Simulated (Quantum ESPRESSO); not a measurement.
# Holding the magnetic moment of SrMn₂P₂

SrMn₂P₂, trigonal, space group P3̄m1 (No. 164); a = 3.852 Å and c = 7.126 Å. The total spin moment was held at a series of values (the cell holds 5 atoms), calculated in Quantum ESPRESSO with the PBEsol functional (a plane-wave cutoff of 544 eV and 8 × 8 × 4 k-points). The second plot shows the slope dE/dM, which is the magnetic field needed to hold each moment. Energies count from the state without a moment.

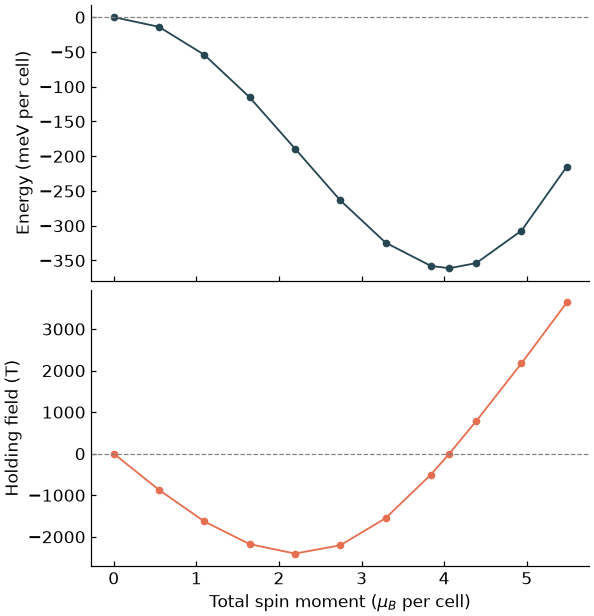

The curve falls from the start: without spin the crystal is unstable towards a moment, as by Stoner's criterion. A run with a free moment settles at 4.06 μB per cell, where the slope vanishes. The lowest point of the curve is 361 meV below the state without spin. Holding 5.48 μB would take about 3600 T. Only uniform moments are compared here, while the real crystal is an antiferromagnet below about 53 K (arXiv:2105.02394). The cell is a computed one from the Materials Project, not a measured one.

Measured cost of this study's runs, whether or not they are used above (Quantum ESPRESSO's pw.x, SCF, PBEsol, spin-polarised, SrMn2P2, 5 atoms, k-mesh 8×8×4, cutoff 544.2 eV): 12 runs, 86 s to 1.7 min each, on 2 MPI ranks of Arm Neoverse V1, shared host.

[This study's Quantum ESPRESSO runs used version 7.5.]
